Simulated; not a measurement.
## Single-point calculation, with input and output: LaTiGe3

The run: single-point calculation of LaTiGe3 (P6₃/mmc, 10 atoms in the cell). Method and program: DFT r2SCAN, scalar-relativistic, plane waves, PAW, no spin polarisation.

The structure derives from a Materials Project entry. Figures and captions count atoms from 1; the log counts them from 0 in places.

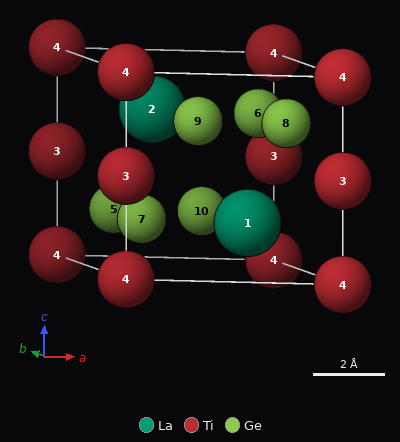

*The input geometry (spheres-only view of the cell of the calculation, seen slightly off an axis; atoms are numbered from 1 in the order of the input). An atom can appear more than once, as a periodic image.*

**Input file**
```yaml
crystal:
  lattice:
    - [6.297816887, 0.0, 0.0]
    - [-3.1489084435, 5.4540694125, 0.0]
    - [0.0, 0.0, 5.93978851]
  atoms:
    - { symbol: La, position: [0.66666667, 0.33333333, 0.25] }
    - { symbol: La, position: [0.33333333, 0.66666667, 0.75] }
    - { symbol: Ti, position: [0.0, 0.0, 0.5] }
    - { symbol: Ti, position: [0.0, 0.0, 0.0] }
    - { symbol: Ge, position: [0.19767327, 0.80232673, 0.25] }
    - { symbol: Ge, position: [0.80232673, 0.60465346, 0.75] }
    - { symbol: Ge, position: [0.19767327, 0.39534654, 0.25] }
    - { symbol: Ge, position: [0.80232673, 0.19767327, 0.75] }
    - { symbol: Ge, position: [0.39534654, 0.19767327, 0.75] }
    - { symbol: Ge, position: [0.60465346, 0.80232673, 0.25] }
basis:
  ecutwfc: 500
  fft_grid_basis: typed
kpoints:
  mp_grid: { grid: [6, 6, 6] }
hamiltonian:
  xc: r2scan
  pseudopotentials: { kind: paw }
scf:
  occupations: { method: gaussian, width: 0.05 }
output:
  forces: true
  stress: true
  eigenvalues: true
  bader: true
  write_density: true
  volumetric_format: npy
  elf: true
```

Run on 2 threads of Arm Neoverse N1, 98 GiB of memory available, shared host.

Launched with:
```bash
dft run input.yaml --threads 2 --pin off --max-ram 4096MiB --backend cpu --events-out ev --progress --plain --runs-dir out
```

**The program's output**
```
Engine: dft, aarch64-unknown-linux-gnu
Pseudopotentials: kind: paw
Pseudopotential: La, paw, valence charge 11, recommended cutoff 500 eV (meta_gga), La.paw
Pseudopotential: Ti, paw, valence charge 12, recommended cutoff 500 eV (meta_gga), Ti.paw
Pseudopotential: Ge, paw, valence charge 14, recommended cutoff 500 eV (meta_gga), Ge.paw
Functional definition: r2SCAN
  parameter k0 = 0.174
  parameter k1 = 0.065
  parameter a1 = 4.9479
  exchange = r2scan_x(k0 = k0, k1 = k1, a1 = a1)
  correlation = r2scan_c
Crystal: 10 atoms, lattice volume = 204.024 Å³
Basis set: ecut = 500 eV, 5229 PW (Γ), exchange–correlation on 192×192×180 points (64 copies of the dense FFT grid, shifted against one another)
Bands: 78, of which v1, the nominal top of the filled ones, is band 65 counted from 1 (64 counted from 0)
Symmetry: 24 space group operations
Space group: P63/mmc (ITA 194), of the structure as read, at distance tolerance 5.9e-5 Å
k-points: 28 of 216
Non-local potential: La, projectors of the file, l = 0: 3, l = 1: 2, l = 2: 2, l = 3: 3
Non-local potential: Ti, projectors of the file, l = 0: 3, l = 1: 2, l = 2: 3, l = 3: 1
Non-local potential: Ge, projectors of the file, l = 0: 2, l = 1: 2, l = 2: 3, l = 3: 1
PAW form: soft (Blöchl's): semilocal exchange-correlation on the pseudo side does not see the compensation charge
PAW frozen core: La, regenerated for the run's functional (the file was generated under x = pbe(κ = 0.804, μ = 0.2195149727645171), c = pbe(β = 0.06672455060314922))
PAW frozen core: Ti, regenerated for the run's functional (the file was generated under x = pbe(κ = 0.804, μ = 0.2195149727645171), c = pbe(β = 0.06672455060314922))
PAW frozen core: Ge, regenerated for the run's functional (the file was generated under x = pbe(κ = 0.804, μ = 0.2195149727645171), c = pbe(β = 0.06672455060314922))
PAW one-centre angular grid: La, 974 points (default); XC on 160 Gauss nodes
PAW one-centre angular grid: Ti, 590 points (default); XC on 160 Gauss nodes
PAW one-centre angular grid: Ge, 590 points (default); XC on 160 Gauss nodes
Initial density: superposition of atomic densities (neutral atoms: chi_scale 0, normalization atom), corrected by the library's trained network
Initial wavefunctions: pseudopotential atomic-orbital guess
Functional: x = r2scan, c = r2scan; τ floored in thin density (d = 2e-4 eV/Å³)
SCF iter   1: F=—  HF=-43363.230712 eV  |F-HF|=—  |Δ(HF+E_count)|=         —  Δρ=1.41e-2  dr2=6.85e-1  dr2_τ=4.43e-2  ethr=1.77e-3  ⟨swp⟩=6.2  Hψ=8911  notcnv=0  defer=23
preconditioner: auto → Resta (q_TF=auto, 2.531 Å⁻¹)  ε∞=3.0  [insulator: Δε(μ)=0.084 eV  Ē_g=19.187 eV  σ=0.050 eV  W_gap=0.72  n_scr=58 (ndim 8)  ℏωp=27.3 eV  f_vac=0.000  D(μ)=1.27/eV (n_scr^D=2)  ε∞_Penn≈3.0]
SCF iter   2: F=—  HF=-43363.422700 eV  |F-HF|=—  |Δ(HF+E_count)|=   1.92e-1  Δρ=1.29e-2  dr2=8.18e-1  dr2_τ=3.35e-2  ethr=5.27e-4  ⟨swp⟩=3.5  Hψ=4688  notcnv=0  defer=188
preconditioner: auto → Kerker (q_TF=auto, 2.531 Å⁻¹)  [metal: Δε(μ)=0.028 eV  Ē_g=18.733 eV  σ=0.050 eV  W_gap=0.31  n_scr=58 (ndim 8)  ℏωp=27.3 eV  f_vac=0.000  D(μ)=2.38/eV (n_scr^D=8)]
SCF iter   3: F=—  HF=-43363.355026 eV  |F-HF|=—  |Δ(HF+E_count)|=   6.77e-2  Δρ=4.06e-3  dr2=6.44e-2  dr2_τ=1.36e-3  ethr=5.27e-4  ⟨swp⟩=3.1  Hψ=2659  notcnv=0  defer=188
SCF iter   4: F=—  HF=-43363.347240 eV  |F-HF|=—  |Δ(HF+E_count)|=   7.79e-3  Δρ=1.30e-3  dr2=7.50e-3  dr2_τ=1.59e-4  ethr=4.96e-5  ⟨swp⟩=3.3  Hψ=3562  notcnv=0  defer=188
SCF iter   5: F=—  HF=-43363.347097 eV  |F-HF|=—  |Δ(HF+E_count)|=   1.43e-4  Δρ=5.04e-4  dr2=6.99e-4  dr2_τ=2.19e-5  ethr=5.77e-6  ⟨swp⟩=2.4  Hψ=3751  notcnv=0  defer=187
SCF iter   6: F=—  HF=-43363.347241 eV  |F-HF|=—  |Δ(HF+E_count)|=   1.44e-4  Δρ=1.55e-4  dr2=6.88e-5  dr2_τ=1.37e-6  ethr=5.37e-7  ⟨swp⟩=2.0  Hψ=3724  notcnv=0  defer=187
SCF iter   7: F=—  HF=-43363.347202 eV  |F-HF|=—  |Δ(HF+E_count)|=   3.93e-5  Δρ=5.67e-5  dr2=9.45e-6  dr2_τ=2.24e-7  ethr=5.29e-8  ⟨swp⟩=2.1  Hψ=3784  notcnv=0  defer=186
SCF iter   8: F=—  HF=-43363.347201 eV  |F-HF|=—  |Δ(HF+E_count)|=   7.00e-7  Δρ=2.11e-5  dr2=1.49e-6  dr2_τ=1.79e-8  ethr=7.27e-9  ⟨swp⟩=2.0  Hψ=3551  notcnv=0  defer=186
SCF iter   9: F=-43363.347201 eV  HF=-43363.347201 eV  |F-HF|=8.07e-8  |Δ(HF+E_count)|=   2.91e-8  Δρ=5.35e-6  dr2=4.32e-8  dr2_τ=1.43e-9  ethr=7.69e-11  ⟨swp⟩=13.0  Hψ=13380  notcnv=0
SCF 1 converged in 9 iterations: F = -43363.347201 eV  dr2 = 4.32e-8
  greatest PAW one-centre occupation: 1.001 electrons in one spin orbital (limit 2), on the Ti atom at site 2 (counted from 0), in its partial waves of l = 1
SCF converged after 9 iterations
Free energy (F): -43363.347201 eV
Harris-Foulkes:  -43363.347201 eV  (|F-HF|=8.07e-8)
Internal energy: -43363.344770 eV  (E = F + TS)
E sigma→0 (E₀):  -43363.345985 eV
Entropy (-TS):   -0.002431 eV (-0.243 meV/atom)
Fermi energy:    12.561466 eV
--- Per-component energies (eV) ---
  E_band       = -1037.624488
  E_kinetic    = 1601.738721
  E_local      = -16218.893957  (includes V_loc(G=0)·N_el)
  E_nonlocal   = 2721.102471
  E_hartree    = 7118.819647
  E_xc         = -870.988636
  E_vxc        = -1002.424833  (∫ρ·V_xc dr)
  E_paw        = -25191.026402  (= ΣΔE_a)
  E_vpaw       = -2434.535834  (= ΣTr[D̂ρ^β])
  E_aug_tail   = 0.000292  (compensation charges beyond the density's cutoff)
  E_vtau       = 57.760491  (kinetic-family band-sum trace: ∫τ·v_τ [+ j·A + Jᵃ·Aᵃ] dr)
  E_ewald      = -12517.212422
  E_core_change = -6.884484  (= ΣΔE_core)
  E_smearing   = -0.002431  (= −TS)
  E_closure    = 0.000000  (closes the sum)
  Σ components = -43363.347201   (vs F -43363.347201, Δ=0.00e0)
--- Forces (eV/Å), atoms counted from 1 ---
  atom   1  La    -0.00000000     0.00000000     0.00000000
  atom   2  La     0.00000000     0.00000000     0.00000000
  atom   3  Ti    -0.00000000    -0.00000000    -0.00000000
  atom   4  Ti    -0.00000000     0.00000000     0.00000000
  atom   5  Ge     0.00091690    -0.00052937     0.00000000
  atom   6  Ge     0.00000000    -0.00105874     0.00000000
  atom   7  Ge     0.00000000     0.00105874     0.00000000
  atom   8  Ge    -0.00091690     0.00052937     0.00000000
  atom   9  Ge     0.00091690     0.00052937     0.00000000
  atom  10  Ge    -0.00091690    -0.00052937     0.00000000
  max |Σ_I F_I| component: 1.15e-17 eV/Å
--- Stress (GPa, compression-positive) ---
        0.162924       0.000000       0.000000
       -0.000000       0.162924       0.000000
        0.000000       0.000000       0.082380
  P = ⅓ Tr σ = 0.1361 GPa (1.361 kbar)
--- Band table (eV; the first three rows and the last of 28) ---
  k-point 0: bands = ["-46.8130", "-46.7781", "-22.1567", "-22.0752", "-22.0752", "-22.0356", "-22.0356", "-21.8284", "-21.3383", "-21.3217", "-12.6161", "-12.6055", "-12.5800", "-12.5800", "-12.5744", "-12.5744", "-12.5350", "-12.5226", "-12.4880", "-12.4860", "-12.4759", "-12.4759", "-12.4709", "-12.4709", "-12.4616", "-12.4616", "-12.4578", "-12.4578", "-12.4306", "-12.4306", "-12.4278", "-12.4188", "-12.4188", "-12.4131", "-12.3966", "-12.3966", "-12.3906", "-12.3906", "-12.3682", "-12.3664", "-4.8085", "-4.8085", "-4.8040", "-4.6950", "-4.6950", "-4.6557", "0.4004", "1.5381", "4.6526", "4.6526", "4.8833", "4.8833", "6.7467", "8.3746", "8.8308", "9.6073", "9.6073", "10.4787", "10.4787", "10.6422", "10.6422", "11.0233", "11.0233", "11.9268", "12.4301", "12.9162", "12.9162", "13.8773", "14.0662", "14.0662", "14.5192", "14.5192", "14.5693", "14.5693", "14.5802", "14.7197", "14.7524", "15.0111"]
  k-point 1: bands = ["-46.8107", "-46.7805", "-22.1351", "-22.0726", "-22.0726", "-22.0383", "-22.0383", "-21.8508", "-21.3371", "-21.3227", "-12.6154", "-12.6062", "-12.5796", "-12.5796", "-12.5748", "-12.5748", "-12.5337", "-12.5231", "-12.4882", "-12.4866", "-12.4757", "-12.4757", "-12.4714", "-12.4714", "-12.4613", "-12.4613", "-12.4580", "-12.4580", "-12.4298", "-12.4298", "-12.4268", "-12.4197", "-12.4197", "-12.4141", "-12.3960", "-12.3960", "-12.3908", "-12.3908", "-12.3680", "-12.3665", "-4.8147", "-4.8001", "-4.8001", "-4.7018", "-4.7018", "-4.6885", "0.5391", "1.5542", "4.6465", "4.6465", "4.8437", "4.8437", "6.8630", "7.8812", "9.2657", "9.5816", "9.5816", "10.0340", "10.0340", "11.1808", "11.1808", "11.2460", "11.2460", "11.3646", "12.3648", "13.0365", "13.0365", "13.9298", "13.9748", "13.9748", "14.4510", "14.4510", "14.4928", "14.5409", "14.5983", "14.5983", "14.8103", "14.9874"]
  k-point 2: bands = ["-46.8043", "-46.7869", "-22.0760", "-22.0654", "-22.0654", "-22.0455", "-22.0455", "-21.9119", "-21.3337", "-21.3254", "-12.6134", "-12.6081", "-12.5786", "-12.5786", "-12.5758", "-12.5758", "-12.5304", "-12.5244", "-12.4885", "-12.4877", "-12.4750", "-12.4750", "-12.4726", "-12.4726", "-12.4605", "-12.4605", "-12.4587", "-12.4587", "-12.4277", "-12.4277", "-12.4242", "-12.4218", "-12.4218", "-12.4168", "-12.3945", "-12.3945", "-12.3915", "-12.3915", "-12.3677", "-12.3668", "-4.8293", "-4.7779", "-4.7779", "-4.7587", "-4.7211", "-4.7211", "0.8877", "1.5117", "4.6448", "4.6448", "4.7558", "4.7558", "7.1383", "7.4826", "9.4887", "9.5512", "9.5512", "9.7229", "9.7229", "10.2260", "11.5368", "11.5368", "11.8126", "11.8126", "12.7147", "13.3529", "13.3529", "13.8728", "13.8728", "13.9122", "14.0709", "14.3148", "14.3148", "14.4267", "14.6122", "14.6122", "14.8574", "14.9320"]
  k-point 27: bands = ["-46.7956", "-46.7956", "-22.0559", "-22.0559", "-22.0555", "-22.0555", "-21.9941", "-21.9941", "-21.3281", "-21.3281", "-12.6096", "-12.6096", "-12.5734", "-12.5734", "-12.5699", "-12.5699", "-12.5250", "-12.5250", "-12.4918", "-12.4918", "-12.4742", "-12.4742", "-12.4732", "-12.4732", "-12.4622", "-12.4622", "-12.4585", "-12.4585", "-12.4255", "-12.4255", "-12.4245", "-12.4245", "-12.4229", "-12.4229", "-12.3974", "-12.3974", "-12.3953", "-12.3953", "-12.3748", "-12.3748", "-4.9376", "-4.9376", "-4.7708", "-4.7708", "-4.6429", "-4.6429", "1.7960", "1.7960", "4.0058", "4.0058", "4.4755", "4.4755", "8.7461", "8.7461", "9.3148", "9.3148", "9.3478", "9.3478", "10.7237", "10.7237", "10.7490", "10.7490", "11.3673", "11.3673", "12.3689", "12.3689", "12.7484", "12.7484", "13.4991", "13.4991", "14.4023", "14.4023", "14.7183", "14.7183", "14.8519", "14.8519", "14.8684", "14.8684"]
--- Bader charges: 10 sites ---
  site symbol  charge [e]  shift [e]
     0     La      1.5315     0.0000
     1     La      1.5315     0.0000
     2     Ti      1.2046     0.0029
     3     Ti      1.2046     0.0029
     4     Ge     -0.9121     0.0010
     5     Ge     -0.9120     0.0010
     6     Ge     -0.9120     0.0010
     7     Ge     -0.9121     0.0010
     8     Ge     -0.9120     0.0010
     9     Ge     -0.9120     0.0010
  estimated error of the sums over rays = 8.1e-4 e
```

**Key numbers**

| quantity | value |
| --- | --- |
| outcome | converged |
| space group (tolerance 0.01 Å) | P6₃/mmc (194) |
| electrons treated | 130 |
| free energy | −43363.3472 eV |
| Fermi energy | 12.561 eV |
| gap on the k-point mesh | none (metallic) |
| pressure | 0.14 GPa |
| largest force (length of the vector) | 0.001 eV/Å |
| wall time | 2.2 min (CPU time 4.4 min) |
| peak memory | 1.2 GiB |
